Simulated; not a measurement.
# How the atoms sit in Ca₄Ta₂O₉

Ca₄Ta₂O₉ (space group P3̄c1, No. 165), with a = 5.600 Å and c = 14.661 Å. This is the relaxed structure, by PBEsol.

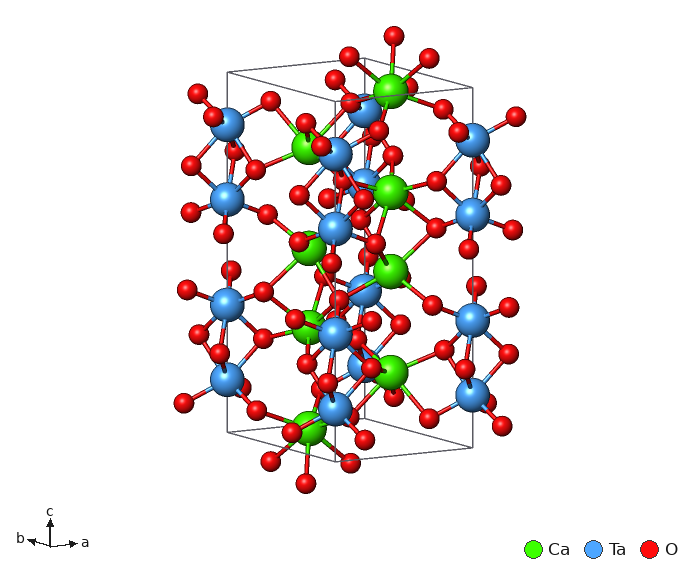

The frame is the conventional cell. Atoms beyond the cell are drawn where they complete the neighbours of those inside.

Each Ca has six O neighbours, 2.25–2.44 Å away. Each Ta has six O neighbours, three at 1.91 Å and three at 2.11 Å. Taken together, the bonds run through the whole crystal in three dimensions.

With 2 formula units in a cell of 398.2 Å³ the density is 5.56 g/cm³. The structure is taken as given: this run doesn't tell whether it is the form that the compound takes at room conditions.

Run time: 85 s on 4 threads of Arm Neoverse V2, shared host (cell relaxation, PBEsol, Ca4Ta2O9, 30 atoms, k-mesh 6×6×2, cutoff 420 eV).
